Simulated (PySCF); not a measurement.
**wB97X-V/STO-6G run of O3 (ozone)**

Aim: the vertical ionisation energy of O3 (ozone) at wB97X-V/STO-6G, from 2 runs. The job is set up through a Python script.

The results are computed with PySCF 2.14.0.

17 further runs of the same task are left out: 8 that didn't finish, 9 set aside as unsound or not needed.

**What is known from experiment.**

Q: Where does the antisymmetric stretch lie?
A: Infrared absorption in solid neon puts ν₃ at 1039 cm⁻¹ at 6.3 K [2] and at 1040.0 cm⁻¹ at 6.5 K [3]. Ozone formed when fragments of H₂O were deposited on a substrate at 10 K absorbs at 1040 cm⁻¹ [1]. These values agree within 1 cm⁻¹, although the surroundings differ.

Q: And the symmetric stretch?
A: A weak band at 1107 cm⁻¹, seen in neon at 6.3 K after laser vaporization of amorphous Mg₂SiO₄, is assigned to ν₁; the ν₁ + ν₃ combination was not seen [2].

Q: Can these bands be compared with harmonic frequencies?
A: Not directly. They are anharmonic fundamentals, and the harmonic values lie higher, by some 50 cm⁻¹ for ν₃ and 30 cm⁻¹ for ν₁.

Q: What are the rotational constants?
A: For gaseous ¹⁷O₃, high-resolution infrared spectra give A = 3.2955, B = 0.4154 and C = 0.3682 cm⁻¹ [4]. For ¹⁶O₃ the same paper quotes 3.5000, 0.4413 and 0.3909 cm⁻¹ from earlier work [4]. Both sets belong to the (001) state, with one quantum in ν₃, and so describe neither the ground state nor the equilibrium geometry. The heavier isotope accounts for the smaller constants of ¹⁷O₃.

Q: Where is the strong ultraviolet absorption?
A: The Hartley band was found at 257 nm in ozone ice, made at 22 K by irradiating a 1:1 mixture of solid O₂ and N₂ with 1 keV electrons [5]. This is a value for a molecular solid, not for the free molecule.

Sources

[1] "Water Formation through a Quantum Tunneling Surface Reaction, OH + H2, at 10 K" (2012, arXiv:1202.1035)
[2] "Cold condensation of dust in the ISM" (2015, arXiv:1502.00388)
[3] "Separate silicate and carbonaceous solids formed from mixed atomic and molecular species diffusing in neon ice" (2020, arXiv:2002.10728)
[4] "High Resolution Infrared Spectroscopy in Support of Ozone Atmospheric Monitoring and Validation of the Potential Energy Function" (2022, doi:10.3390/molecules27030911)
[5] "Vacuum ultraviolet photoabsorption spectroscopy of space-related ices: 1 keV electron irradiation of nitrogen- and oxygen-rich ices" (2020, arXiv:2008.01783)

This is context; the session makes no direct comparison.

## 1. The system as given

O3 has 3 atoms, charge 0, and is taken as a singlet. SMILES: `O=[O+][O-]`. Geometry: relaxed at PBE0-D4/def2-TZVP.

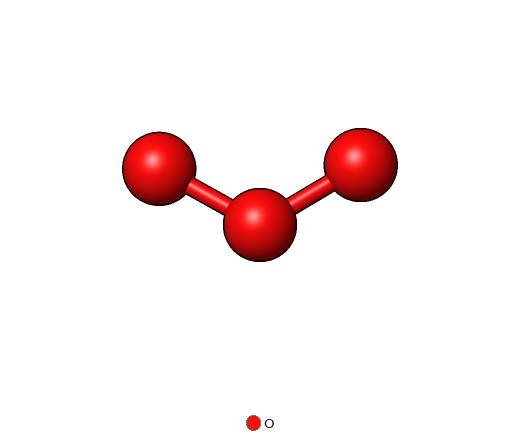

The structure, seen from a chosen angle (oxygen red).

## 2. The energy at wB97X-V/STO-6G

run.py

```python
from pyscf import gto, dft

mol = gto.M(
    atom='O 0.848700 -0.535900 0.409500; O -0.228900 -0.317600 -0.159400; O -0.619800 0.853500 -0.250100',
    max_memory=1860,
    verbose=3,
    basis='sto-6g',
)

ks = dft.RKS(mol, xc='wb97x-v')
ks.conv_tol = 1e-10
ks.grids.level = 5
ks.nlcgrids.level = 1
ks.kernel()
if not ks.converged:
    ks = ks.newton().run(ks.mo_coeff, ks.mo_occ)

e_final = ks.e_tot
print('Final energy', e_final)
```

Started as:

```console
OMP_NUM_THREADS=1 python run.py
```

Log:

```text
converged SCF energy = -224.421628508601
Final energy -224.42162850860106
```

It took 11 s on 1 thread of Arm Neoverse V1, shared host; peak memory 0.18 GiB.

## 3. The doublet cation, same level

input.py

```python
from pyscf import gto, dft

molecule = gto.M(
    atom='''
O        0.848700      -0.535900       0.409500
O       -0.228900      -0.317600      -0.159400
O       -0.619800       0.853500      -0.250100
''',
    basis='sto-6g',
    verbose=4,
    spin=1,
    charge=1,
    max_memory=1860,
)

myscf = dft.UKS(molecule)
myscf.xc = 'wb97x-v'
myscf.grids.level = 5
myscf.nlcgrids.level = 1
myscf.conv_tol = 1e-10
myscf.kernel()
if not myscf.converged:
    myscf = myscf.newton().run(myscf.mo_coeff, myscf.mo_occ)

e_final = myscf.e_tot
print('Final energy', e_final)
```

Started as:

```console
OMP_NUM_THREADS=1 python input.py
```

Log:

```text
PySCF version 2.14.0

[INPUT] num. atoms = 3
[INPUT] num. electrons = 23
[INPUT] charge = 1
[INPUT] spin (= nelec alpha-beta = 2S) = 1
[INPUT] symmetry False subgroup None
[INPUT] Mole.unit = angstrom
[INPUT] Symbol           X                Y                Z      unit          X                Y                Z       unit  Magmom
[INPUT]  1 O      0.848700000000  -0.535900000000   0.409500000000 AA    1.603810561918  -1.012704230154   0.773842848009 Bohr   0.0
[INPUT]  2 O     -0.228900000000  -0.317600000000  -0.159400000000 AA   -0.432558309913  -0.600177017162  -0.301222344256 Bohr   0.0
[INPUT]  3 O     -0.619800000000   0.853500000000  -0.250100000000 AA   -1.171252252005   1.612881247316  -0.472620503754 Bohr   0.0

nuclear repulsion = 70.6416483617444
number of shells = 9
number of NR pGTOs = 90
number of NR cGTOs = 15
basis = sto-6g
ecp = {}

[... 45 lines left out ...]
WARN: HOMO -0.268848971289147 >= LUMO -0.268848971289148
[... 46 lines left out ...]
converged SCF energy = -224.057121794688  <S^2> = 0.75978356  2S+1 = 2.0097597
Final energy -224.05712179468784
```

It took 14 s on 1 thread of Arm Neoverse V1, shared host; peak memory 0.18 GiB.

## 4. What came out

Level: wB97X-V/STO-6G.

| quantity | value |
| --- | --- |
| singlet O3: total energy | -224.42163 Eh |
| singlet O3: dipole moment | 0.41 D |
| singlet O3: HOMO energy | -7.64 eV |
| singlet O3: LUMO energy | 1.78 eV |
| singlet O3: HOMO–LUMO gap | 9.43 eV |
| doublet cation: total energy | -224.05712 Eh |
| doublet cation: HOMO energy (highest over α and β) | -19.95 eV |
| doublet cation: LUMO energy (lowest over α and β) | -12.14 eV |
| doublet cation: ⟨S²⟩ | 0.760 |
| vertical ionisation energy (to the doublet cation) | 9.919 eV |

**Reading.** The vertical ionisation energy comes to 9.92 eV (229 kcal/mol). −ε(HOMO) before ionisation, 7.64 eV, is 2.27 eV below this ionisation energy. In a minimal basis such a difference can be off by several eV, whatever the method.
